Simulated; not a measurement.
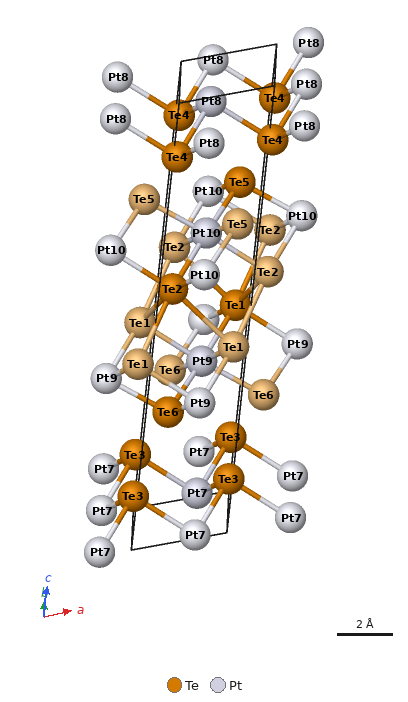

**Figure 1.** The structure (ball-and-stick view of the cell of the calculation, seen at an oblique angle; neighbours outside the cell are drawn fainter; atoms are numbered from 1 in the order of the input).

**Run report: Pt2Te3, single-point calculation**

- system: Pt2Te3 (P1, 10 atoms in the cell)
- method: DFT PBE, scalar-relativistic, plane waves, PAW, no spin polarisation

The structure derives from an entry of the Crystallography Open Database. Figures and captions count atoms from 1; the log counts them from 0 in places.

Output:
```
Engine: dft, x86_64-unknown-linux-gnu
Pseudopotentials: kind: paw
Pseudopotential: Te, paw, valence charge 16, recommended cutoff 420 eV (normal), Te.paw
Pseudopotential: Pt, paw, valence charge 18, recommended cutoff 420 eV (normal), Pt.paw
Functional definition: PBE
  parameter kappa = 0.804
  parameter beta = 0.06672455060314922
  exchange = pbe_x(kappa = kappa, mu = beta*pi^2/3)
  correlation = pbe_c(beta = beta)
Crystal: 10 atoms, lattice volume = 235.404 Å³
Basis set: ecut = 500 eV, 6019 PW (Γ), exchange–correlation on 60×60×250 points (8 copies of the dense FFT grid, shifted against one another)
Bands: 101, of which v1, the nominal top of the filled ones, is band 84 counted from 1 (83 counted from 0)
Symmetry: 1 space group operations
Space group: P1 (ITA 1), of the structure as read, at distance tolerance 6.2e-5 Å
k-points: 325 of 648 (time reversal used)
Non-local potential: Te, projectors of the file, l = 0: 2, l = 1: 2, l = 2: 2, l = 3: 2
Non-local potential: Pt, projectors of the file, l = 0: 3, l = 1: 2, l = 2: 2, l = 3: 1
PAW form: soft (Blöchl's): semilocal exchange-correlation on the pseudo side does not see the compensation charge
PAW one-centre angular grid: Te, 590 points (default); XC on 64 Gauss nodes
PAW one-centre angular grid: Pt, 590 points (default); XC on 64 Gauss nodes
Initial density: superposition of atomic densities (neutral atoms: chi_scale 0, normalization atom), corrected by the library's trained network
Initial wavefunctions: pseudopotential atomic-orbital guess
Functional: x = pbe(κ = 0.804, μ = 0.2195149727645171), c = pbe(β = 0.06672455060314922)
SCF iter   1: F=—  HF=-91974.881417 eV  |F-HF|=—  |Δ(HF+E_count)|=         —  Δρ=3.75e-3  dr2=6.29e-2  ethr=1.77e-3  ⟨swp⟩=10.8  Hψ=138668  notcnv=3
preconditioner: auto → LDOS  [metal: Δε(μ)=0.006 eV  Ē_g=8.747 eV  σ=0.050 eV  W_gap=0.06  n_scr=72 (ndim 8)  ℏωp=21.1 eV  f_vac=0.012  D(μ)=3.02/eV (n_scr^D=8)  β→1.0]
SCF iter   2: F=—  HF=-91974.889776 eV  |F-HF|=—  |Δ(HF+E_count)|=   8.36e-3  Δρ=3.19e-3  dr2=6.35e-2  ethr=3.75e-5  ⟨swp⟩=6.3  Hψ=95178  notcnv=0  defer=273
preconditioner: auto → Kerker (q_TF=auto, 2.579 Å⁻¹)  [metal: Δε(μ)=0.002 eV  Ē_g=8.747 eV  σ=0.050 eV  W_gap=0.02  n_scr=72 (ndim 8)  ℏωp=21.1 eV  f_vac=0.010  D(μ)=3.10/eV (n_scr^D=8)  β→0.5]
iter 3 solved again at ethr=7.08e-7 eV; its pass at ethr=3.75e-5 eV (dr2=1.19e-3 eV) is discarded
SCF iter   3: F=—  HF=-91974.878367 eV  |F-HF|=—  |Δ(HF+E_count)|=   1.14e-2  Δρ=8.01e-4  dr2=1.15e-3  ethr=7.08e-7  ⟨swp⟩=3.4  Hψ=142156  notcnv=0  defer=15
the mixing steps aren't corrected for partly filled atomic shells, since the memory limit or a GPU had no room for it. The iterations and, of several solutions, the one reached can differ
SCF iter   4: F=—  HF=-91974.878754 eV  |F-HF|=—  |Δ(HF+E_count)|=   3.87e-4  Δρ=1.73e-4  dr2=2.60e-4  ethr=6.85e-7  ⟨swp⟩=3.0  Hψ=64482  notcnv=0  defer=9
SCF iter   5: F=—  HF=-91974.878942 eV  |F-HF|=—  |Δ(HF+E_count)|=   1.88e-4  Δρ=7.69e-5  dr2=9.01e-5  ethr=1.55e-7  ⟨swp⟩=2.9  Hψ=60732  notcnv=0  defer=7
SCF iter   6: F=—  HF=-91974.878936 eV  |F-HF|=—  |Δ(HF+E_count)|=   6.00e-6  Δρ=3.70e-5  dr2=2.49e-5  ethr=5.37e-8  ⟨swp⟩=3.0  Hψ=61842  notcnv=0  defer=5
SCF iter   7: F=—  HF=-91974.878935 eV  |F-HF|=—  |Δ(HF+E_count)|=   6.79e-7  Δρ=1.52e-5  dr2=1.69e-6  ethr=1.48e-8  ⟨swp⟩=2.8  Hψ=60674  notcnv=0  defer=2
SCF iter   8: F=—  HF=-91974.878936 eV  |F-HF|=—  |Δ(HF+E_count)|=   1.46e-7  Δρ=5.67e-6  dr2=1.30e-7  ethr=1.00e-9  ⟨swp⟩=3.9  Hψ=80279  notcnv=0  defer=2
SCF iter   9: F=-91974.878936 eV  HF=-91974.878936 eV  |F-HF|=1.48e-8  |Δ(HF+E_count)|=   1.92e-9  Δρ=2.58e-6  dr2=3.28e-8  ethr=7.71e-11  ⟨swp⟩=3.0  Hψ=70068  notcnv=0  defer=1
SCF 1 converged in 9 iterations: F = -91974.878936 eV  dr2 = 3.28e-8
  Residual-converged pass: ⟨swp⟩=3.0  Hψ=68156  notcnv=0  max |occ|·‖R‖ = 6.5e-6 eV (tolerance 6.7e-6 eV)  dr2=3.27e-8  dr2_onsite=1.86e-9  max |Δocc| = 3.2e-9
  greatest PAW one-centre occupation: 1.000 electrons in one spin orbital (limit 2), on the Pt atom at site 8 (counted from 0), in its partial waves of l = 0
SCF converged after 9 iterations
Free energy (F): -91974.878936 eV
Harris-Foulkes:  -91974.878936 eV  (|F-HF|=1.48e-8)
Internal energy: -91974.875079 eV  (E = F + TS)
E sigma→0 (E₀):  -91974.877007 eV
Entropy (-TS):   -0.003856 eV (-0.386 meV/atom)
Fermi energy:    14.209480 eV
--- Per-component energies (eV) ---
  E_band       = -2294.155572
  E_kinetic    = 3643.896475
  E_local      = -15531.286996  (includes V_loc(G=0)·N_el)
  E_nonlocal   = -1064.267897
  E_hartree    = 7969.172595
  E_xc         = -1797.601213
  E_vxc        = -1842.700684  (∫ρ·V_xc dr)
  E_paw        = -65792.386113  (= ΣΔE_a)
  E_vpaw       = -3438.130556  (= ΣTr[D̂ρ^β])
  E_aug_tail   = 0.000376  (compensation charges beyond the density's cutoff)
  E_ewald      = -19402.402306
  E_smearing   = -0.003856  (= −TS)
  E_closure    = -0.000000  (closes the sum)
  Σ components = -91974.878936   (vs F -91974.878936, Δ=0.00e0)
--- Forces (eV/Å), atoms counted from 1 ---
  atom   1  Te     0.00218039    -0.00005424    -0.54830852
  atom   2  Te    -0.00558394     0.00021703     0.54832664
  atom   3  Te    -0.00540597     0.00048131    -1.27470472
  atom   4  Te     0.15488381    -0.01223540     1.26021366
  atom   5  Te     0.01434264    -0.00047847     1.36527841
  atom   6  Te     0.01128696     0.00084553    -1.36535676
  atom   7  Pt     0.25721612     0.01400796     1.03619167
  atom   8  Pt    -0.42059814    -0.00247503    -1.02152582
  atom   9  Pt    -0.00437396    -0.00035593     1.34664975
  atom  10  Pt    -0.00395015     0.00004725    -1.34674930
  max |Σ_I F_I| component: 1.50e-5 eV/Å
--- Stress (GPa, compression-positive) ---
        4.129924       0.073486       0.114006
        0.073486       4.104678       0.028509
        0.114006       0.028509       2.694664
  P = ⅓ Tr σ = 3.6431 GPa (36.431 kbar)
--- Band table (eV; the first three rows and the last of 325) ---
  k-point 0: bands = ["-84.9748", "-84.9747", "-83.9086", "-83.8836", "-39.2533", "-39.2530", "-39.2529", "-39.2526", "-39.1445", "-39.1445", "-38.2429", "-38.2176", "-38.1066", "-38.0839", "-38.0700", "-38.0064", "-23.4540", "-23.4538", "-23.4454", "-23.4318", "-23.4283", "-23.4280", "-23.4111", "-23.4110", "-23.4070", "-23.4070", "-23.3985", "-23.3979", "-23.3976", "-23.3972", "-23.3908", "-23.3906", "-23.3878", "-23.3874", "-23.3871", "-23.3868", "-23.0517", "-23.0515", "-23.0506", "-23.0505", "-23.0346", "-23.0344", "-23.0311", "-23.0305", "-23.0253", "-23.0243", "-0.0941", "0.5307", "1.3648", "2.1762", "2.3397", "3.5106", "7.3875", "8.3171", "8.3173", "8.3848", "8.3849", "8.7073", "8.9516", "9.3400", "9.3430", "10.0223", "10.0714", "10.1059", "10.3024", "10.3025", "10.3307", "10.3308", "11.3684", "11.5497", "11.6993", "11.9326", "12.6381", "12.7452", "12.8033", "12.9025", "12.9039", "13.0837", "13.5161", "13.6122", "13.6133", "14.6720", "14.6826", "15.5018", "15.6533", "15.6620", "15.7360", "15.7643", "16.3038", "16.6073", "16.6197", "16.9814", "17.8545", "18.8277", "19.2448", "19.5173", "19.5211", "19.9240", "20.0513", "20.0525", "20.1985"]
  k-point 1: bands = ["-84.9748", "-84.9747", "-83.9086", "-83.8836", "-39.2533", "-39.2530", "-39.2529", "-39.2526", "-39.1445", "-39.1445", "-38.2429", "-38.2176", "-38.1066", "-38.0839", "-38.0700", "-38.0064", "-23.4540", "-23.4538", "-23.4454", "-23.4318", "-23.4283", "-23.4280", "-23.4111", "-23.4110", "-23.4070", "-23.4070", "-23.3985", "-23.3979", "-23.3976", "-23.3972", "-23.3908", "-23.3906", "-23.3878", "-23.3874", "-23.3871", "-23.3868", "-23.0517", "-23.0515", "-23.0506", "-23.0505", "-23.0346", "-23.0344", "-23.0311", "-23.0305", "-23.0253", "-23.0243", "-0.0938", "0.5282", "1.3798", "2.0934", "2.4208", "3.4972", "7.4174", "8.3171", "8.3173", "8.3848", "8.3849", "8.5479", "9.1033", "9.3405", "9.3430", "10.0112", "10.0700", "10.1025", "10.3024", "10.3025", "10.3307", "10.3307", "11.3684", "11.5496", "11.6993", "11.9485", "12.6212", "12.7433", "12.8014", "12.8969", "12.9015", "12.9850", "13.6096", "13.6101", "13.6664", "14.6850", "14.6962", "15.4018", "15.5427", "15.5573", "15.8544", "15.8765", "16.3667", "16.5871", "16.5996", "16.9880", "17.8516", "18.7986", "19.2799", "19.5276", "19.5308", "19.8805", "20.0435", "20.0441", "20.1987"]
  k-point 2: bands = ["-84.9748", "-84.9747", "-83.9086", "-83.8836", "-39.2533", "-39.2530", "-39.2530", "-39.2526", "-39.1445", "-39.1445", "-38.2429", "-38.2176", "-38.1066", "-38.0839", "-38.0700", "-38.0064", "-23.4540", "-23.4538", "-23.4454", "-23.4318", "-23.4283", "-23.4280", "-23.4111", "-23.4110", "-23.4070", "-23.4070", "-23.3985", "-23.3979", "-23.3976", "-23.3972", "-23.3908", "-23.3906", "-23.3878", "-23.3874", "-23.3871", "-23.3868", "-23.0517", "-23.0515", "-23.0506", "-23.0505", "-23.0346", "-23.0344", "-23.0311", "-23.0305", "-23.0253", "-23.0243", "-0.0930", "0.5222", "1.4207", "1.9701", "2.5376", "3.4627", "7.5034", "8.3127", "8.3171", "8.3173", "8.3847", "8.3849", "9.3063", "9.3430", "9.3500", "9.9725", "10.0674", "10.0971", "10.3025", "10.3026", "10.3306", "10.3306", "11.3685", "11.5495", "11.6992", "11.9966", "12.5416", "12.7327", "12.7912", "12.8665", "12.8963", "12.9094", "13.6032", "13.6046", "13.9450", "14.7190", "14.7321", "15.1699", "15.4161", "15.4304", "16.0059", "16.0274", "16.4788", "16.5306", "16.5452", "17.0067", "17.8446", "18.7374", "19.3606", "19.5539", "19.5556", "19.7853", "20.0223", "20.0236", "20.1874"]
  k-point 324: bands = ["-84.9747", "-84.9747", "-83.9000", "-83.8921", "-39.2565", "-39.2564", "-39.2542", "-39.2542", "-39.1442", "-39.1442", "-38.2525", "-38.2248", "-38.1800", "-38.0627", "-38.0114", "-38.0033", "-23.4552", "-23.4473", "-23.4393", "-23.4367", "-23.4254", "-23.4192", "-23.4166", "-23.4132", "-23.4103", "-23.4049", "-23.3990", "-23.3984", "-23.3967", "-23.3966", "-23.3891", "-23.3888", "-23.3874", "-23.3871", "-23.3852", "-23.3849", "-23.0510", "-23.0508", "-23.0478", "-23.0477", "-23.0351", "-23.0348", "-23.0314", "-23.0308", "-23.0232", "-23.0222", "1.8846", "2.1434", "2.1565", "2.5050", "2.9297", "3.0345", "7.0274", "7.2800", "8.0979", "8.2501", "8.5465", "8.7058", "8.9018", "9.3281", "9.4566", "9.6929", "9.7805", "9.8596", "10.1213", "10.3424", "10.4281", "10.5302", "10.5945", "10.6326", "10.8120", "10.8941", "10.9672", "11.1007", "11.3565", "11.7112", "11.9935", "12.1479", "12.2983", "12.3616", "12.3866", "12.7163", "12.7611", "13.4915", "13.6524", "14.4327", "15.4463", "15.5681", "15.7814", "16.3495", "16.9025", "18.0298", "18.3242", "18.7140", "18.8749", "19.3839", "19.4257", "20.1490", "20.1912", "20.9776", "22.1180"]
--- Bader charges: 10 sites ---
  site symbol  charge [e]  shift [e]
     0     Te      0.2116     0.0001
     1     Te      0.2116     0.0001
     2     Te      0.2688     0.0002
     3     Te      0.2694     0.0002
     4     Te      0.3411     0.0010
     5     Te      0.3411     0.0010
     6     Pt     -0.2896     0.0002
     7     Pt     -0.2900     0.0002
     8     Pt     -0.5320     0.0011
     9     Pt     -0.5320     0.0011
  estimated error of the sums over rays = 3.2e-4 e
```

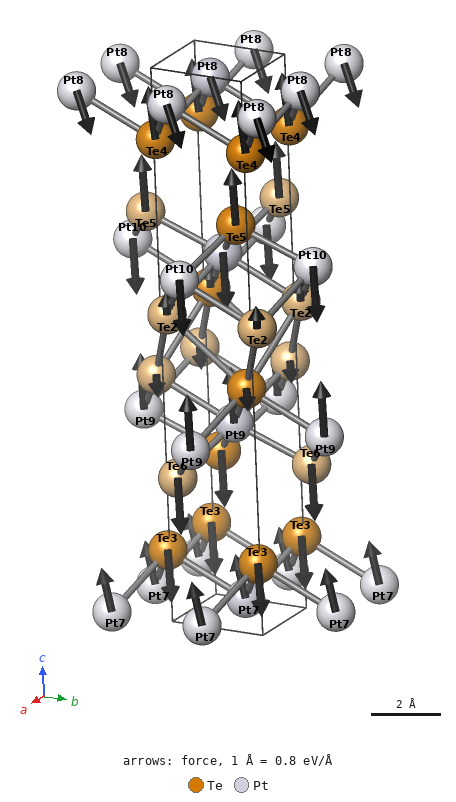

**Figure 2.** Forces on the atoms as black arrows (ball-and-stick view of the cell of the calculation, seen slightly off an axis; neighbours outside the cell are drawn fainter; atoms are numbered from 1 in the order of the input). The largest act on Te5, Te6 (1.37 eV/Å); Pt9, Pt10 (1.35 eV/Å); Te3, Te4 (1.27 eV/Å); Pt8 (1.10 eV/Å), among others. The geometry is not a stationary point of this energy.

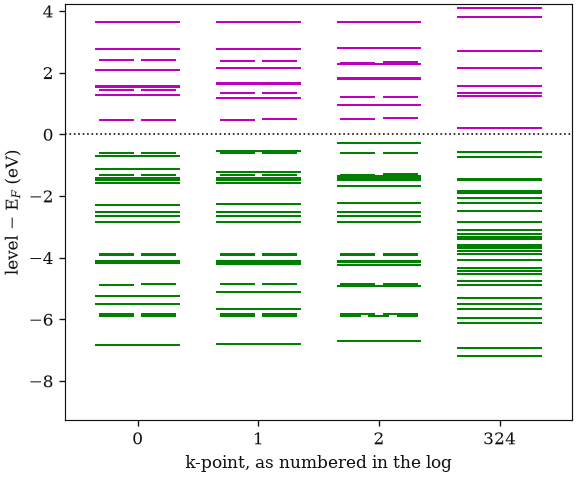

**Figure 3.** Kohn–Sham levels near the Fermi level (dotted) at the few k-points that the log prints; levels within 0.02 eV of each other stand side by side. The system is metallic on the full mesh.

This output came from the following input.

Input file:
```yaml
crystal:
  lattice:
    - [-2.0015, 3.4666996914, 0.0]
    - [-4.003, 0.0, 0.0]
    - [-2.0015, 1.1555665638, 16.9633333333]
  atoms:
    - { symbol: Te, position: [0.855, 0.855, 0.435] }
    - { symbol: Te, position: [0.145, 0.145, 0.565] }
    - { symbol: Te, position: [0.958, 0.958, 0.126] }
    - { symbol: Te, position: [0.042, 0.042, 0.874] }
    - { symbol: Te, position: [0.759, 0.759, 0.723] }
    - { symbol: Te, position: [0.241, 0.241, 0.277] }
    - { symbol: Pt, position: [0.653, 0.653, 0.041] }
    - { symbol: Pt, position: [0.347, 0.334509368, 0.959] }
    - { symbol: Pt, position: [0.55, 0.55, 0.35] }
    - { symbol: Pt, position: [0.45, 0.45, 0.65] }
basis:
  ecutwfc: 500
  fft_grid_basis: typed
kpoints:
  mp_grid: { grid: [9, 9, 8] }
hamiltonian:
  xc: pbe
scf:
  occupations: { method: gaussian, width: 0.05 }
output:
  forces: true
  stress: true
  eigenvalues: true
  bader: true
  write_density: true
  volumetric_format: npy
```

Run as:
```bash
dft run input.yaml --threads 2 --pin off --max-ram 4096MiB --backend cpu --events-out ev --progress --plain --runs-dir out
```

Results in brief:

```json
{"quantity": "outcome", "value": "converged"}
{"quantity": "space group (tolerance 0.01 Å)", "value": "P1 (1)"}
{"quantity": "electrons treated", "value": "168"}
{"quantity": "free energy", "value": "−91974.8789 eV"}
{"quantity": "Fermi energy", "value": "14.209 eV"}
{"quantity": "gap on the k-point mesh", "value": "none (metallic)"}
{"quantity": "pressure", "value": "3.64 GPa"}
{"quantity": "largest force (length of the vector)", "value": "1.365 eV/Å"}
{"quantity": "hardware", "value": "2 threads of Intel Xeon (Granite Rapids), 32 GiB of memory available, shared host"}
{"quantity": "wall time", "value": "7.6 min (CPU time 15 min)"}
{"quantity": "peak memory", "value": "3.9 GiB"}
```

Notes:

Spin–orbit coupling is left out, which matters for Pt.
